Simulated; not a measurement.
# SiNi3(111) (Pm-3m bulk, 4 atomic planes (those closer than 0.6 Å count as one), 6 Å, Ni3Si-terminated) with one Ge in place of Si per surface cell (the only one of its kind in that plane of the cell): simulated STM

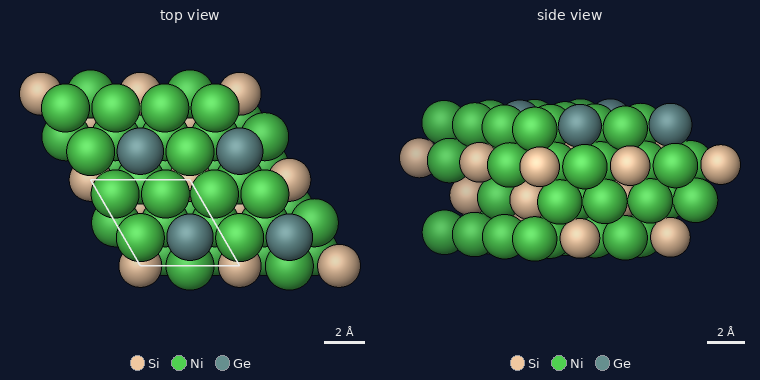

The relaxed structure from above and from the side.

These are results of DFT PBE+D3(BJ), scalar-relativistic, plane waves, PAW, not measurements. Cutoff 420 eV, 12 × 12 k-points, Gaussian smearing 0.1 eV, dipole correction. The slab is a cut without reconstruction beyond its cell, at the source's lattice constants, with its lower half held fixed and the rest relaxed. The defects repeat every 5.0 Å and interact, so states at the Fermi level and the work function belong to this dense array. Collinear spin; the stability of this spin state wasn't checked. The run couldn't confirm all of its levels under its output density. The run warns that the functional's potential is rough in the thin density of the vacuum, where the tip is; weak contrasts and barriers may feel it.

Model: Tersoff–Hamann, s-wave tip, no tip–sample forces. Bias windows are sharp sums over the levels of the k mesh.

```yaml
crystal:
  lattice:
    - [5.02201, 0.00000, 0.00000]
    - [-2.51101, 4.34919, 0.00000]
    - [0.00000, 0.00000, 23.15069]
  atoms:
    - { symbol: Si, position: [0.66667, 0.33333, 0.36716] }
    - { symbol: Ni, position: [0.16667, 0.83333, 0.36716] }
    - { symbol: Ni, position: [0.16667, 0.33333, 0.36716] }
    - { symbol: Ni, position: [0.66667, 0.83333, 0.36716] }
    - { symbol: Si, position: [0.33333, 0.66667, 0.45572] }
    - { symbol: Ni, position: [0.83333, 0.16667, 0.45572] }
    - { symbol: Ni, position: [0.83333, 0.66667, 0.45572] }
    - { symbol: Ni, position: [0.33333, 0.16667, 0.45572] }
    - { symbol: Si, position: [0.00000, 0.00000, 0.54137] }
    - { symbol: Ni, position: [0.49906, 0.50094, 0.54031] }
    - { symbol: Ni, position: [0.49906, 0.99812, 0.54031] }
    - { symbol: Ni, position: [0.00188, 0.50094, 0.54031] }
    - { symbol: Ge, position: [0.66667, 0.33333, 0.63254] }
    - { symbol: Ni, position: [0.16434, 0.83566, 0.62570] }
    - { symbol: Ni, position: [0.16434, 0.32867, 0.62570] }
    - { symbol: Ni, position: [0.67133, 0.83566, 0.62570] }
```

The last single point, restarted from the relaxation's density, took 3.2 min on 4 threads of Intel(R) Xeon(R) Platinum 8259CL CPU @ 2.50GHz (Skylake/Cascade Lake) (shared host), peak memory 3.2 GiB.

### 1. One image

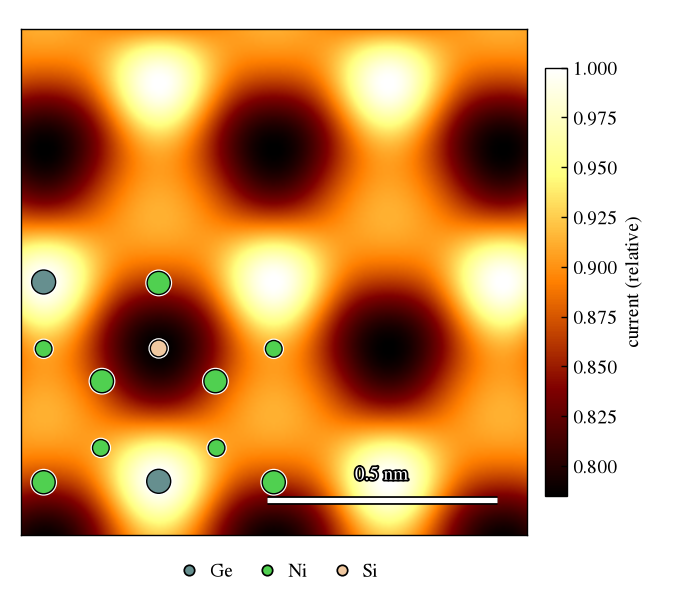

Constant-height image 4.0 Å above the topmost atom of this surface, sample bias +1.50 V. The atoms seen from above are drawn over one corner (deeper ones smaller).

Which atoms or sites appear bright, which dark, and how strong is the contrast?

Answer. The brightest spots lie over the Ge dopant; the darkest points are over the sites above the Si atoms 2.1 Å below the top plane. The brightest point carries 1.3 times the current of the darkest.

### 2. Approach curves

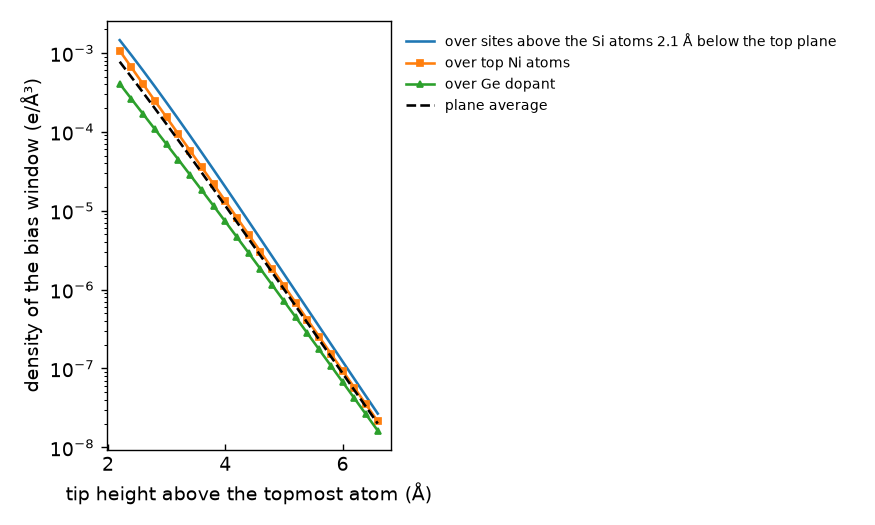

Approach curves over this surface at a sample bias of −0.25 V.

How fast does the current decay, and what apparent barrier height does that imply?

Answer. Near 4 Å the plane average falls as exp(−2.41 z/Å), a factor of 11 per ångström, which gives an apparent barrier of 5.5 eV (0.952 eV Å² times the slope squared). The vacuum level lies 4.84 eV above zero bias. The apparent barrier is above 4.84 eV. The value exceeds even the 5.09 eV between the vacuum level and the deepest states of the window, so their depth alone doesn't explain it. States away from the zone centre decay faster, since their momentum along the surface adds to the barrier, and that may account for the rest.

### 3. States by depth

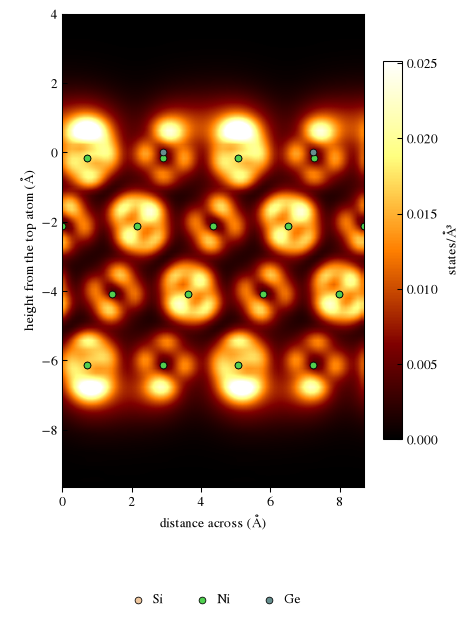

Density of all states between −0.25 and 0.00 eV (zero: the Fermi level) of this surface: side view, averaged along the second cell vector.

The picture shows the smooth PAW orbitals' density alone, which lacks about 69 % of these states' charge, near the nuclei; the shares below count all of it.

Where in the slab do these states sit?

Answer. The window holds 6.5 states per cell. Shares by plane (space cut midway between planes), top to bottom: Ni3Ge 27 %, SiNi3 24 %, SiNi3 23 %, SiNi3 25 %; the outer planes' shares include the vacuum, and density in a gap between layers is shared out between the planes on either side. The states spread through the slab.

### 4. Bias series

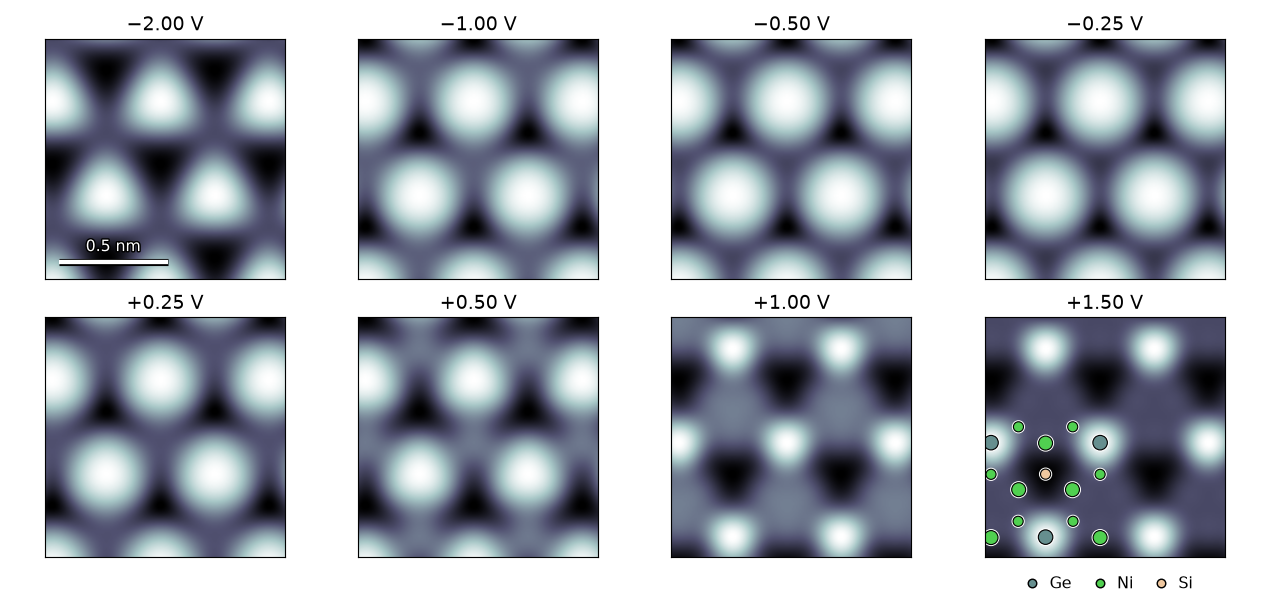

Constant-current images of this surface at 8 sample biases, each on its own colour scale; the last has the atoms seen from above drawn over one corner (deeper ones smaller).

How do the images change with bias?

Answer.
| bias | set point (e/Å³) | corrugation | brightest over |
| --- | --- | --- | --- |
| −2.00 V | 4.0 × 10⁻⁴ | 24 pm | sites above the Si atoms 2.1 Å below the top plane |
| −1.00 V | 2.2 × 10⁻⁴ | 45 pm | sites above the Si atoms 2.1 Å below the top plane |
| −0.50 V | 1.6 × 10⁻⁴ | 62 pm | sites above the Si atoms 2.1 Å below the top plane |
| −0.25 V | 1.2 × 10⁻⁴ | 70 pm | sites above the Si atoms 2.1 Å below the top plane |
| +0.25 V | 7.3 × 10⁻⁵ | 49 pm | sites above the Si atoms 2.1 Å below the top plane |
| +0.50 V | 1.3 × 10⁻⁴ | 26 pm | sites above the Si atoms 2.1 Å below the top plane |
| +1.00 V | 2.9 × 10⁻⁴ | 18 pm | Ge dopant |
| +1.50 V | 5.1 × 10⁻⁴ | 19 pm | Ge dopant |

The slab has states at the Fermi level, so this model gives a current down to small biases. Its work function (top face) is 4.84 eV.
